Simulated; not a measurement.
# CH₅ (doublet): the correlation ladder at distance C1–H5 along a hydrogen transfer = 1.164 Å, 6-31G

Aim: climb from Hartree-Fock through coupled cluster and multireference methods for CH₅ (doublet) at one geometry and basis, and see what each rung misses.

Program: an electronic-structure code, Gaussian basis. Level of theory: 6-31G, core rule «outside noble gas», up to 1 orbitals frozen. These are calculated values, not measurements.

The runs, in order: UHF; CCSD(T) on ROHF; CCSD(T) on UHF; BCCD(T) on ROHF; CISD; CCSDT(Q) on ROHF; CCSDT(Q) on UHF; CCSDTQ on ROHF; CASSCF and MRCISD+Q, 3 electrons in 3 orbitals; CASSCF and NEVPT2, 3 electrons in 3 orbitals; CASSCF and MRCISD+Q, 9 electrons in 9 orbitals; CASSCF and NEVPT2, 9 electrons in 9 orbitals.

12 further runs of the same task are left out: 1 for a mislabelled method, 1 that didn't finish, 10 set aside as unsound or not needed.

## 1. The geometry

The geometry derives from fragments relaxed apart (PBE0/def2-TZVP) and kept rigid, so it is no stationary point. A hydrogen atom is moved between rigid fragments.

6 atoms, charge 0, spin multiplicity 2.

Atoms are counted from 1 here; the program's logs count them from 0.

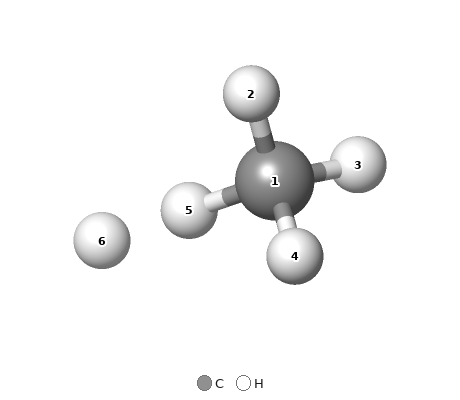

The geometry (carbon grey, hydrogen white); atoms are numbered from 1 in the order of the file.

In the tables R marks a restricted open-shell determinant and U an unrestricted one; 'pair' is the active space of 3 electrons in 3 orbitals; 'valence' is the active space of 9 electrons in 9 orbitals; energies count from the table's Hartree-Fock row.

## 2. UHF

Input file in.yaml:

```yaml
crystal:
  periodic: [false, false, false]
  atoms:
    - {symbol: C, position_ang: [-0.143436, 0.000000, 0.000000]}
    - {symbol: H, position_ang: [-0.506642, 1.027301, 0.000000]}
    - {symbol: H, position_ang: [-0.506642, -0.513650, 0.889668]}
    - {symbol: H, position_ang: [-0.506642, -0.513650, -0.889669]}
    - {symbol: H, position_ang: [1.020564, 0.000000, 0.000000]}
    - {symbol: H, position_ang: [2.208564, 0.000000, 0.000000]}
basis:
  gaussian: {orbitals: 6-31G}
magnetization: {spin_polarized: true, initial_magnetization: 1}
hamiltonian: {xc: hf}
output: {orbitals: {seedname: orbitals}}
```

The run is started by

```sh
> dft run in.yaml --threads 1 --pin off --events-out ev --progress --plain --max-ram 2393MiB
```

The log of the run:

```text
Functional definition: HF
  name "HF"
  cite "Fock, Z. Phys. 61, 126 (1930) doi:10.1007/BF01340294"
  parent pbe
  exchange = exact_x
  correlation = 0
287 factors; integrals over basis functions are off by at most 4.3e-4 eV
mean field evaluation 1: about -1105.1216 eV, gradient 1.2e1 eV
mean field evaluation 2: about -1105.1174 eV, gradient 1.2e1 eV
mean field evaluation 4: about -1106.1923 eV, gradient 1.9e0 eV
mean field evaluation 8: about -1106.2435 eV, gradient 4.8e-3 eV
mean field -1106.24353604 eV, -40.6537001105 hartree, gradient 1.8e-5 eV, S^2 0.762017; 0 other end points of the search recorded, 0 dependent functions left out
reference -1106.24353604 eV, -40.6537001105 hartree; 6, 5 occupied and 13, 14 virtual orbitals, 287 factors
Total energy: -1106.24353604 eV, -40.6537001105 hartree
```

Wall time 0.57 s (1 thread of Arm Neoverse V2, shared host).

From the report: ⟨S²⟩ of the determinant 0.762 (pure doublet: 0.75).

## 3. CCSD(T) on ROHF

Changes to in.yaml since step 2:

```diff
@@ -11,4 +11,4 @@
   gaussian: {orbitals: 6-31G}
-magnetization: {spin_polarized: true, initial_magnetization: 1}
-hamiltonian: {xc: hf}
-output: {orbitals: {seedname: orbitals}}
+magnetization: {spin_polarized: false, initial_magnetization: 1}
+correlation: {method: ccsd_t, electrons: outside_noble_gas}
+output: {forces: true}
```

The command is unchanged.

The log of the run, cut to the lines that bear on the results:

```text
Functional definition: HF
  name "HF"
  cite "Fock, Z. Phys. 61, 126 (1930) doi:10.1007/BF01340294"
  parent pbe
[...]
287 factors; integrals over basis functions are off by at most 4.3e-4 eV
[...]
mean field -1106.15795241 eV, -40.6505549702 hartree, gradient 5.2e-6 eV, S^2 0.750000; 1 other end points of the search recorded, 0 dependent functions left out
[...]
1 core orbitals not correlated: weight in the atoms' cores, before any rotation towards them, 1.000 or more for the frozen orbitals, at most 0.000 for the correlated occupied ones
reference -1106.15795241 eV, -40.6505549702 hartree; 5, 4 occupied and 13, 14 virtual orbitals, 287 factors
second order -2.80132546 eV of doubles, -0.04011858 eV of singles
cycle   1  -3.21854608 eV  change   -3.8e-1 eV  update   4.5e-2
[...]
cycle  10  -3.41228378 eV  change   -2.2e-6 eV  update   3.4e-6
perturbative correction -0.05036052 eV, -0.0018507149 hartree
[...]
Total energy: -1109.62059671 eV, -40.7778048011 hartree
Atom 0 at    -0.143436     0.000000     0.000000 Å, force     0.442463     0.000016     0.000000 eV/Å
Atom 1 at    -0.506642     1.027301     0.000000 Å, force     0.007461     0.429078     0.000000 eV/Å
Atom 2 at    -0.506642    -0.513650     0.889668 Å, force     0.007455    -0.214547     0.371604 eV/Å
Atom 3 at    -0.506642    -0.513650    -0.889669 Å, force     0.007455    -0.214547    -0.371604 eV/Å
Atom 4 at     1.020564     0.000000     0.000000 Å, force    -1.533761    -0.000000    -0.000000 eV/Å
Atom 5 at     2.208564     0.000000     0.000000 Å, force     1.068926     0.000000     0.000000 eV/Å
Dipole moment:    -0.099259    -0.000000     0.000000 e Å
```

It took 0.42 s on 1 thread of Arm Neoverse V2, shared host.

From the report: correlation -3.4626 eV; T1 0.017; largest double amplitude 0.05.

## 4. CCSD(T) on UHF

Changes to in.yaml since step 3:

```diff
@@ -11,3 +11,3 @@
   gaussian: {orbitals: 6-31G}
-magnetization: {spin_polarized: false, initial_magnetization: 1}
+magnetization: {spin_polarized: true, initial_magnetization: 1}
 correlation: {method: ccsd_t, electrons: outside_noble_gas}
```

Same command.

The log of the run, cut to the lines that bear on the results:

```text
Functional definition: HF
  name "HF"
  cite "Fock, Z. Phys. 61, 126 (1930) doi:10.1007/BF01340294"
  parent pbe
[...]
287 factors; integrals over basis functions are off by at most 4.3e-4 eV
[...]
mean field -1106.24353604 eV, -40.6537001105 hartree, gradient 2.8e-6 eV, S^2 0.762017; 1 other end points of the search recorded, 0 dependent functions left out
1 core orbitals not correlated: weight in the atoms' cores, before any rotation towards them, 1.000 or more for the frozen orbitals, at most 0.000 for the correlated occupied ones
reference -1106.24353604 eV, -40.6537001105 hartree; 5, 4 occupied and 13, 14 virtual orbitals, 287 factors
second order -2.76281895 eV of doubles, -0.00000000 eV of singles
cycle   1  -3.13780159 eV  change   -3.7e-1 eV  update   4.4e-2
[...]
cycle  10  -3.32769777 eV  change   -6.1e-7 eV  update   2.1e-6
perturbative correction -0.04924962 eV, -0.0018098902 hartree
[...]
Total energy: -1109.62048342 eV, -40.7778006380 hartree
Atom 0 at    -0.143436     0.000000     0.000000 Å, force     0.443348     0.000016    -0.000000 eV/Å
Atom 1 at    -0.506642     1.027301     0.000000 Å, force     0.007544     0.428689     0.000000 eV/Å
Atom 2 at    -0.506642    -0.513650     0.889668 Å, force     0.007538    -0.214352     0.371266 eV/Å
Atom 3 at    -0.506642    -0.513650    -0.889669 Å, force     0.007538    -0.214352    -0.371266 eV/Å
Atom 4 at     1.020564     0.000000     0.000000 Å, force    -1.535438    -0.000000    -0.000000 eV/Å
Atom 5 at     2.208564     0.000000     0.000000 Å, force     1.069469     0.000000    -0.000000 eV/Å
Dipole moment:    -0.099243    -0.000000    -0.000000 e Å
```

Wall time 0.42 s (1 thread of Arm Neoverse V2, shared host).

From the report: ⟨S²⟩ of the determinant 0.762 (pure doublet: 0.75); correlation -3.3769 eV; T1 0.008; largest double amplitude 0.05.

## 5. BCCD(T) on ROHF

Changes to in.yaml since step 4:

```diff
@@ -11,4 +11,3 @@
   gaussian: {orbitals: 6-31G}
-magnetization: {spin_polarized: true, initial_magnetization: 1}
-correlation: {method: ccsd_t, electrons: outside_noble_gas}
-output: {forces: true}
+magnetization: {spin_polarized: false, initial_magnetization: 1}
+correlation: {method: bccd_t, electrons: outside_noble_gas}
```

Same command.

The log of the run, cut to the lines that bear on the results:

```text
Functional definition: HF
  name "HF"
  cite "Fock, Z. Phys. 61, 126 (1930) doi:10.1007/BF01340294"
  parent pbe
[...]
287 factors; integrals over basis functions are off by at most 4.3e-4 eV
[...]
mean field -1106.15795241 eV, -40.6505549702 hartree, gradient 5.2e-6 eV, S^2 0.750000; 1 other end points of the search recorded, 0 dependent functions left out
[...]
1 core orbitals not correlated: weight in the atoms' cores, before any rotation towards them, 1.000 or more for the frozen orbitals, at most 0.000 for the correlated occupied ones
reference -1106.15795241 eV, -40.6505549702 hartree; 5, 4 occupied and 13, 14 virtual orbitals, 287 factors
second order -2.80132546 eV of doubles, -0.04011858 eV of singles
cycle   1  -3.22890426 eV  change   -3.9e-1 eV  update   4.6e-2
[...]
cycle   9  -3.41080333 eV  change   -2.5e-6 eV  update   7.6e-6
perturbative correction -0.05177730 eV, -0.0019027807 hartree
Total energy: -1109.62053304 eV, -40.7778024613 hartree
```

It took 0.36 s on 1 thread of Arm Neoverse V2, shared host.

From the report: correlation -3.4626 eV; largest double amplitude 0.05.

## 6. CISD

Changes to in.yaml since step 5:

```diff
@@ -12,2 +12,2 @@
 magnetization: {spin_polarized: false, initial_magnetization: 1}
-correlation: {method: bccd_t, electrons: outside_noble_gas}
+correlation: {active_space: {ras: {orbitals: [4, 1, 13], electrons: 9, max_holes: 2, max_particles: 2}, fixed_orbitals: true}}
```

Launched as before.

The log of the run:

```text
Functional definition: HF
  name "HF"
  cite "Fock, Z. Phys. 61, 126 (1930) doi:10.1007/BF01340294"
  parent pbe
  exchange = exact_x
  correlation = 0
287 factors; integrals over basis functions are off by at most 4.3e-4 eV
mean field evaluation 1: about -1105.1268 eV, gradient 1.5e1 eV
mean field evaluation 2: about -1105.1225 eV, gradient 1.5e1 eV
mean field evaluation 4: about -1106.1060 eV, gradient 2.3e0 eV
mean field evaluation 8: about -1106.1580 eV, gradient 7.1e-3 eV
mean field -1106.15795241 eV, -40.6505549702 hartree, gradient 5.2e-6 eV, S^2 0.750000; 0 other end points of the search recorded, 0 dependent functions left out
reference -1106.15795241 eV, -40.6505549702 hartree; 6, 5 occupied and 13, 14 virtual orbitals, 287 factors
state -1109.42308138 eV, -40.7705462468 hartree
Total energy: -1109.42308138 eV, -40.7705462468 hartree
```

Run time: 0.33 s. Hardware: 1 thread of Arm Neoverse V2, shared host.

From the report: 3,916 determinants.

## 7. CCSDT(Q) on ROHF

Changes to in.yaml since step 6:

```diff
@@ -12,2 +12,2 @@
 magnetization: {spin_polarized: false, initial_magnetization: 1}
-correlation: {active_space: {ras: {orbitals: [4, 1, 13], electrons: 9, max_holes: 2, max_particles: 2}, fixed_orbitals: true}}
+correlation: {method: ccsdt_q, electrons: outside_noble_gas}
```

The command is unchanged.

The log of the run, cut to the lines that bear on the results:

```text
Functional definition: HF
  name "HF"
  cite "Fock, Z. Phys. 61, 126 (1930) doi:10.1007/BF01340294"
  parent pbe
[...]
441 factors; integrals over basis functions are off by at most 1.0e-7 eV
[...]
mean field -1106.15801652 eV, -40.6505573263 hartree, gradient 5.3e-6 eV, S^2 0.750000; 1 other end points of the search recorded, 0 dependent functions left out
[...]
1 core orbitals not correlated: weight in the atoms' cores, before any rotation towards them, 1.000 or more for the frozen orbitals, at most 0.000 for the correlated occupied ones
reference -1106.15801652 eV, -40.6505573263 hartree; 5, 4 occupied and 13, 14 virtual orbitals, 441 factors
second order -2.80137323 eV of doubles, -0.04011819 eV of singles
cycle   1  -3.21856245 eV  change   -3.8e-1 eV  update   4.9e-2
[...]
cycle  14  -3.46960749 eV  change    1.9e-7 eV  update   1.1e-7
perturbative correction -0.00260602 eV, -0.0000957695 hartree
Total energy: -1109.63023003 eV, -40.7781588192 hartree
```

Run time: 2.4 s. Hardware: 1 thread of Arm Neoverse V2, shared host.

From the report: correlation -3.4722 eV; T1 0.017; largest double amplitude 0.05.

## 8. CCSDT(Q) on UHF

Changes to in.yaml since step 7:

```diff
@@ -11,3 +11,3 @@
   gaussian: {orbitals: 6-31G}
-magnetization: {spin_polarized: false, initial_magnetization: 1}
+magnetization: {spin_polarized: true, initial_magnetization: 1}
 correlation: {method: ccsdt_q, electrons: outside_noble_gas}
```

Launched as before.

The log of the run, cut to the lines that bear on the results:

```text
Functional definition: HF
  name "HF"
  cite "Fock, Z. Phys. 61, 126 (1930) doi:10.1007/BF01340294"
  parent pbe
[...]
441 factors; integrals over basis functions are off by at most 1.0e-7 eV
[...]
mean field -1106.24359860 eV, -40.6537024098 hartree, gradient 2.9e-6 eV, S^2 0.762016; 1 other end points of the search recorded, 0 dependent functions left out
1 core orbitals not correlated: weight in the atoms' cores, before any rotation towards them, 1.000 or more for the frozen orbitals, at most 0.000 for the correlated occupied ones
reference -1106.24359860 eV, -40.6537024098 hartree; 5, 4 occupied and 13, 14 virtual orbitals, 441 factors
second order -2.76286669 eV of doubles, -0.00000000 eV of singles
cycle   1  -3.13781894 eV  change   -3.7e-1 eV  update   4.7e-2
[...]
cycle  14  -3.38410202 eV  change    2.1e-7 eV  update   1.2e-7
perturbative correction -0.00256523 eV, -0.0000942706 hartree
Total energy: -1109.63026586 eV, -40.7781601358 hartree
```

Wall time 2.1 s (1 thread of Arm Neoverse V2, shared host).

From the report: ⟨S²⟩ of the determinant 0.762 (pure doublet: 0.75); correlation -3.3867 eV; T1 0.008; largest double amplitude 0.05.

(Part 1 of 2 ends here.)
